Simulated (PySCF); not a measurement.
**Cyclopropenone (C₃H₂O): electronic excitations and core binding energies**

What electronic excitations and core binding energies should Cyclopropenone (C₃H₂O) (`O=c1cc1`) show?

Programs: PySCF 2.14.0, with density-fitted response routines of our own. Each step states its level of theory. These are calculated values for one molecule in the gas phase, unless marked as measured. Atoms are numbered from 0 throughout.

**Experimental background.**

From Loos, Lipparini, Boggio-Pasqua, Scemama, Jacquemin (2019), arXiv:1912.04173, literature columns, for the gas: excitation to 1B 1(n->pi*) 4.13 eV; excitation to 1B 2(n->3s) 6.22 eV; excitation to 1B 2(n->3p) 6.88 eV.

How close the calculation comes is told below.

## Step 1: The molecule as given

6 atoms, charge 0, multiplicity 1; geometry from: GFN2-xTB.

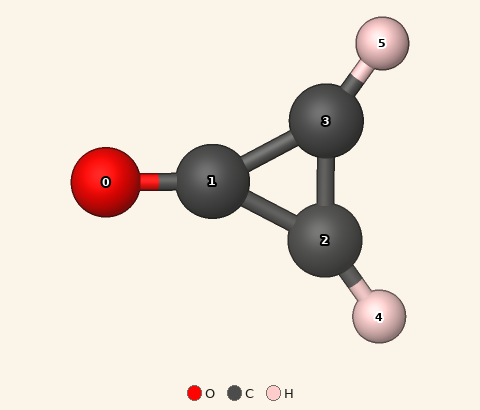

As it starts; oxygen red, carbon dark grey, hydrogen pink, atoms numbered; sticks join atoms by distance.

## Step 2: Excited states and response: B3LYP/def2-SVPD

The job: settings as JSON, then the geometry in Å.

```
{"job": {"kind": "uv", "xc": "B3LYP", "basis": "def2-SVPD", "nstates": 8, "ntriplets": 3}, "charge": 0, "multiplicity": 1}
O      2.018723    -0.273985     0.064438
C      0.840768    -0.113796     0.024307
C     -0.499742    -0.612313    -0.031861
C     -0.319116     0.724268    -0.003269
H     -1.226229    -1.393559    -0.069659
H     -0.811283     1.671376    -0.005530
```

Method: TDDFT B3LYP/def2-SVPD, vertical, gas phase, core orbitals frozen in the response.

What it wrote:

```text
coarse grid: 5584 points
cycle   1  E = -190.3513189057  dE =  8.403e-01  |g| = 7.582e-01  |ddm| = 3.894e+00
cycle   2  E = -189.7620814856  dE =  5.892e-01  |g| = 1.845e+00  |ddm| = 2.562e+00
cycle   3  E = -190.4701026001  dE = -7.080e-01  |g| = 1.038e-01  |ddm| = 2.001e+00
cycle   4  E = -190.4722906661  dE = -2.188e-03  |g| = 5.200e-02  |ddm| = 2.069e-01
cycle   5  E = -190.4729934392  dE = -7.028e-04  |g| = 4.832e-03  |ddm| = 7.435e-02
cycle   6  E = -190.4729963531  dE = -2.914e-06  |g| = 2.810e-03  |ddm| = 1.036e-02
final grid: 55576 points
cycle   7  E = -190.5150235924  dE = -7.112e-06  |g| = 7.051e-03  |ddm| = 4.997e-02
cycle   8  E = -190.5149905767  dE =  3.302e-05  |g| = 1.433e-02  |ddm| = 2.046e-02
cycle   9  E = -190.5150344756  dE = -4.390e-05  |g| = 1.523e-03  |ddm| = 1.316e-02
cycle  10  E = -190.5150349348  dE = -4.592e-07  |g| = 1.193e-04  |ddm| = 1.697e-03
cycle  11  E = -190.5150349384  dE = -3.531e-09  |g| = 5.198e-05  |ddm| = 2.197e-04
cycle  12  E = -190.5150349390  dE = -6.460e-10  |g| = 1.418e-05  |ddm| = 7.700e-05
converged SCF energy = -190.5150349390

Static polarisability (au): isotropic 34.596, principal 23.028 36.132 44.627

Singlet excitations
state   eV       nm        f      main configurations
  1   3.9970    310.2   0.00025   H->L 0.99
  2   5.6026    221.3   0.00000   H->L+2 0.99
  3   6.3235    196.1   0.00444   H-1->L 0.60, H->L+1 0.37
  4   6.5353    189.7   0.05133   H->L+1 0.57, H-1->L 0.33
  5   7.0146    176.8   0.02280   H->L+4 0.92
  6   7.0897    174.9   0.00665   H->L+3 0.99
  7   7.6106    162.9   0.00000   H-2->L 0.97
  8   8.1299    152.5   0.01405   H-1->L+1 0.98

Triplet excitations (Tamm-Dancoff, eV): 3.5959 4.6873 5.2009
```

Run time: 2.8 s. Hardware: 1 thread, shared host.

Frontier orbitals and where they lie:

| orbital | eV | atoms |
| --- | --- | --- |
| HOMO−3 | -11.94 | C1 34 %, O0 30 %, C2 14 % |
| HOMO−2 | -10.95 | C2 29 %, C3 29 %, O0 25 % |
| HOMO−1 | -8.60 | O0 42 %, C3 20 %, C2 20 % |
| HOMO | -6.86 | O0 54 %, C1 15 %, C2 13 % |
| LUMO | -1.57 | C2 40 %, C3 40 %, C1 8 % |
| LUMO+1 | 0.48 | C2 30 %, C3 30 %, H4 17 % |
| LUMO+2 | 0.58 | C1 36 %, O0 30 %, C3 13 % |

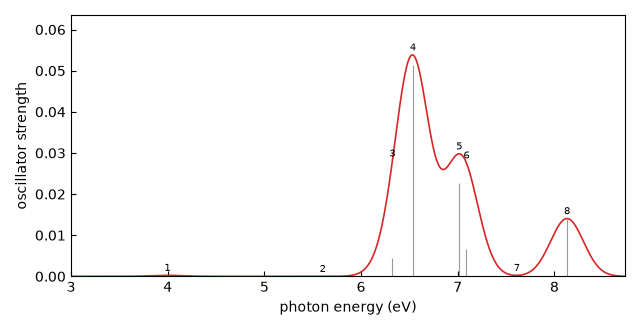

Absorption spectrum from the 8 singlet states computed; above the last one it falls off for lack of states. Lines are broadened to a width of 0.40 eV (Gaussian).

Further results of this job:

| property | computed |
| --- | --- |
| dipole moment (D) | 4.27 |
| polarisability (Å³) | 5.13 |
| HOMO–LUMO gap (eV) | 5.30 |
| −ε(HOMO) (eV) | 6.86 |

Measured excitation energies, for comparison:

| state | eV | kind |
| --- | --- | --- |
| 1B_1(n->pi*) | 4.13 | band maximum or as reported |
| 1B_2(n->3s) | 6.22 | band maximum or as reported |
| 1B_2(n->3p) | 6.88 | band maximum or as reported |

Sources: gas; Loos, Lipparini, Boggio-Pasqua, Scemama, Jacquemin (2019), arXiv:1912.04173, literature columns.

## Step 3: Core-electron binding energies: SCAN, X2C

Settings changed since step 2:

```diff
@@ -1,2 +1,2 @@
-{"job": {"kind": "uv", "xc": "B3LYP", "basis": "def2-SVPD", "nstates": 8, "ntriplets": 3}, "charge": 0, "multiplicity": 1}
+{"job": {"kind": "xps"}, "charge": 0, "multiplicity": 1}
 O      2.018723    -0.273985     0.064438
```

Method: delta-SCF UKS SCAN, pcX-2 on the ionised atom, pcseg-1 elsewhere, spin-free X2C.

What it wrote:

```text
ground state, core basis on atom 0 (O), 97 functions
  cycle   1  E = -190.52940195  |g| = 8.32e-01
  cycle   2  E = -187.85854297  |g| = 2.85e+00
  cycle   3  E = -190.59687219  |g| = 4.72e-01
  cycle   4  E = -190.65516132  |g| = 1.62e-01
  cycle   5  E = -190.65945103  |g| = 7.36e-02
  cycle   6  E = -190.66075936  |g| = 1.52e-02
  cycle   7  E = -190.66081668  |g| = 3.28e-03
  cycle   8  E = -190.66081738  |g| = 2.03e-03
  cycle   9  E = -190.66081803  |g| = 2.63e-04
  E(ground) = -190.66593593 Eh
hole in O 1s of atom 0
  cycle   1  E = -170.07558378  |g| = 2.22e+00
  cycle   2  E = -169.36350793  |g| = 2.31e+00
  cycle   3  E = -170.71389539  |g| = 6.18e-01
  cycle   4  E = -170.79261451  |g| = 4.49e-01
  cycle   5  E = -170.89633348  |g| = 8.01e-02
  cycle   6  E = -170.89866215  |g| = 2.44e-02
  cycle   7  E = -170.89894595  |g| = 2.94e-03
  cycle   8  E = -170.89895125  |g| = 8.98e-04
  cycle   9  E = -170.89895088  |g| = 7.48e-04
  cycle  10  E = -170.89895108  |g| = 3.28e-04
  E(ion) = -170.90585819 Eh   <S^2> = 0.7638   hole on atom = 1.000   binding energy = 537.699 eV
ground state, core basis on atom 1 (C), 97 functions
  cycle   1  E = -190.63758050  |g| = 8.98e-02
  cycle   2  E = -190.63291056  |g| = 1.69e-01
  cycle   3  E = -190.63836571  |g| = 2.58e-02
  cycle   4  E = -190.63850086  |g| = 3.06e-03
  cycle   5  E = -190.63850457  |g| = 8.32e-04
  cycle   6  E = -190.63850368  |g| = 1.40e-04
  E(ground) = -190.64649397 Eh
hole in C 1s of atom 1
  cycle   1  E = -179.28764718  |g| = 1.51e+00
  cycle   2  E = -178.33461081  |g| = 2.06e+00
  cycle   3  E = -179.74649479  |g| = 4.52e-01
  cycle   4  E = -179.82154033  |g| = 1.46e-01
  cycle   5  E = -179.82359489  |g| = 1.35e-01
  cycle   6  E = -179.83098877  |g| = 3.76e-02
  cycle   7  E = -179.83166446  |g| = 5.50e-03
  cycle   8  E = -179.83169684  |g| = 2.17e-03
  cycle   9  E = -179.83170687  |g| = 1.60e-03
  cycle  10  E = -179.83170878  |g| = 1.32e-03
  cycle  11  E = -179.83171034  |g| = 2.79e-04
  E(ion) = -179.83847089 Eh   <S^2> = 0.7805   hole on atom = 1.000   binding energy = 294.101 eV
ground state, core basis on atom 2 (C), 97 functions
  cycle   1  E = -190.63315549  |g| = 5.99e-02
  cycle   2  E = -190.63292098  |g| = 4.04e-02
  cycle   3  E = -190.63289400  |g| = 4.16e-02
  cycle   4  E = -190.63325181  |g| = 8.89e-03
  cycle   5  E = -190.63327144  |g| = 1.42e-03
  cycle   6  E = -190.63327273  |g| = 6.07e-04
  cycle   7  E = -190.63327224  |g| = 1.06e-04
  E(ground) = -190.64215049 Eh
hole in C 1s of atom 2
  cycle   1  E = -179.32927391  |g| = 1.51e+00
  cycle   2  E = -177.56428039  |g| = 2.41e+00
  cycle   3  E = -179.54491168  |g| = 9.08e-01
  cycle   4  E = -179.80038332  |g| = 4.94e-01
  cycle   5  E = -179.87276844  |g| = 2.18e-01
  cycle   6  E = -179.89392081  |g| = 3.89e-02
  cycle   7  E = -179.89466403  |g| = 1.40e-02
  cycle   8  E = -179.89479202  |g| = 7.39e-03
  cycle   9  E = -179.89485392  |g| = 3.59e-03
  cycle  10  E = -179.89490096  |g| = 2.03e-03
  cycle  11  E = -179.89491662  |g| = 7.39e-04
  cycle  12  E = -179.89491874  |g| = 3.17e-04
  E(ion) = -179.90237605 Eh   <S^2> = 0.8229   hole on atom = 1.000   binding energy = 292.244 eV
```

Run time: 4.6 s. Hardware: 1 thread, shared host.

The holes in one table. −ε is the ground-state orbital energy:

| hole | stands for | ΔSCF (eV) | −ε (eV) | ⟨S²⟩ |
| --- | --- | --- | --- | --- |
| O1s on O0 | O0 | 537.70 | 516.1 | 0.764 |
| C1s on C1 | C1 | 294.10 | 276.5 | 0.780 |
| C1s on C2 | C2, C3 | 292.24 | 275.2 | 0.823 |

Each hole run stands for the others of its class of like atoms.

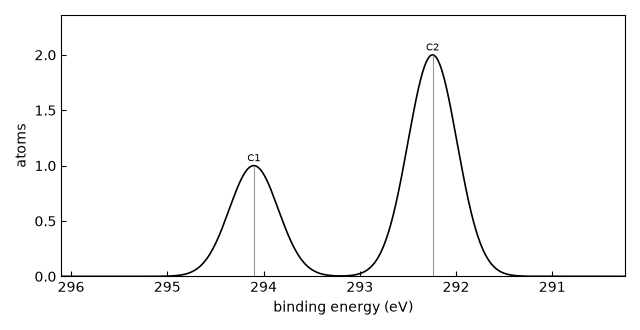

The C1s photoelectron lines, weighted by the number of atoms. Lines are broadened to a width of 0.60 eV (Gaussian).

## Step 4: Results

| quantity | value |
| --- | --- |
| lowest singlet (B3LYP/def2-SVPD) | 4.00 eV (310 nm), f = 0.000 |
| brightest single state of those computed | state 4, 6.54 eV, f = 0.051 |
| lowest triplet | 3.60 eV |
| C1s binding energies, SCAN/pcX-2 | C1 294.10, C2 292.24 eV |
| O1s binding energies, SCAN/pcX-2 | O0 537.70 eV |

**Reading.** The lowest computed singlet (4.00 eV, vertical) stands against 4.13 eV for the lowest singlet in the measured list; the two are paired by order alone, not by symmetry. The first singlet state (HOMO→LUMO 0.99) lies at 4.00 eV and is dark; of the 8 states computed, the strongest absorption comes from state 4 at 6.54 eV. The lowest triplet lies 0.40 eV below the lowest singlet (triplets in Tamm-Dancoff, singlets in full TDDFT). The C1s levels kept as sound span 1.86 eV, from C2 up to C1.
